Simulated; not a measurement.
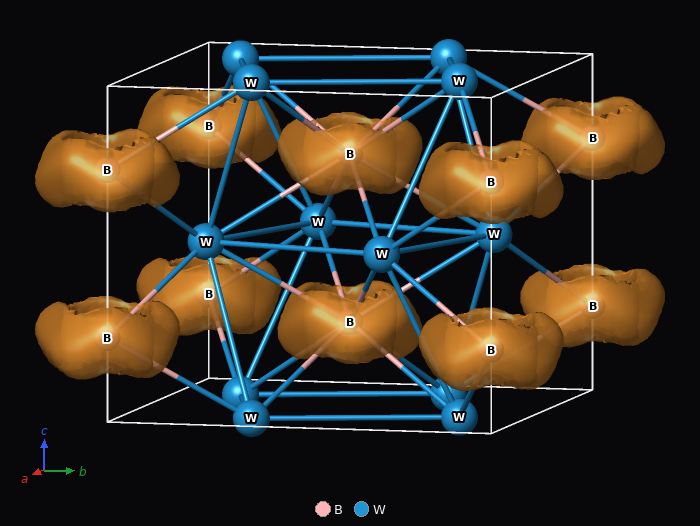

BW$_{2}$. Isosurface of the electron localisation function at 0.65 (orange), seen slightly off an axis. Only the valence region is drawn (cores and ρ < 0.01 e/Å³ removed). Sticks mark near contacts.

Space group I4/mcm; computed pressure about −3 GPa in this cell.

All numbers below come from DFT PBEsol, scalar-relativistic, plane waves, PAW.

Question: Where are the electrons localised?

Answer: The ELF exceeds this value in four regions wrapped around B (the valence shell of each), counted in one cell of 12 atoms. Any copies at cell faces, edges or corners count once. Along the contacts the grid gives the following. B–W (2.38 Å): the ELF peaks at about 0.65 in the valence shell of B, 0.8 Å from its nucleus, and is about 0.25 at the midpoint. W–W (2.68 Å): the ELF is about 0.45 at the midpoint.

Question: Does the calculation make it a metal, or give it a gap?

Answer: It is metallic or semimetallic at this level of theory: no gap opens.

A run of the PBEsol relaxation behind this (6 atoms in its input) took 53 s on one thread of Arm Neoverse V1, with a peak memory of 0.48 GiB. The host was shared, so the time is rough. The program was a development build.
